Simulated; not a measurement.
# Phonon branches of KI

KI (space group Pm3̄m, No. 221), with a = 4.121 Å. The plot shows phonons computed with LDA by density-functional perturbation theory on 4 × 4 × 4 wavevectors (a plane-wave cutoff of 420 eV and 8 × 8 × 8 k-points), at the computed lattice constants. The density of states beside it is slightly smoothed.

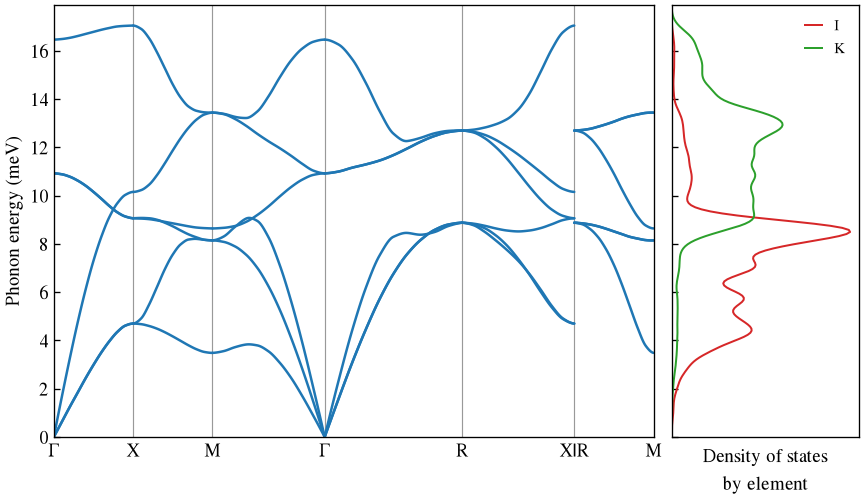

The primitive cell holds two atoms, which makes six branches: three acoustic ones and three optical ones. The highest frequency on these lines is 17.0 meV, at X. In the lowest 30 % of the frequency range I has 90 % of the density of states, in the highest quarter K has 92 %. Half of the modes lie below 9.1 meV, and the density of states is highest near 8.7 meV. Along Γ–X, for example, the two lowest branches coincide: they are the transverse acoustic pair, which reaches 4.7 meV at X. The slopes of the acoustic branches next to Γ give speeds of sound towards X of 1.2 km/s for the two transverse waves and 3.3 km/s for the longitudinal one. Close to Γ the long-range electric field of the longitudinal optical vibrations matters: towards X the highest mode starts at 16.5 meV, while without that field no zone-centre mode would lie above 10.9 meV.

| point | frequencies (meV) |
| --- | --- |
| Γ | 0.0 (3×), 10.9 (2×), 16.5 |
| X | 4.7 (2×), 9.1 (2×), 10.2, 17.0 |
| M | 3.5, 8.1 (2×), 8.6, 13.4 (2×) |
| R | 8.9 (3×), 12.7 (3×) |

This is not the usual form of KI, which has the space group Fm3̄m.

The run (DFPT phonons, LDA, KI, 2 atoms, k-mesh 8×8×8, cutoff 420 eV, q-mesh 4×4×4) took 2.7 min on 4 threads of Arm Neoverse V1, shared host.
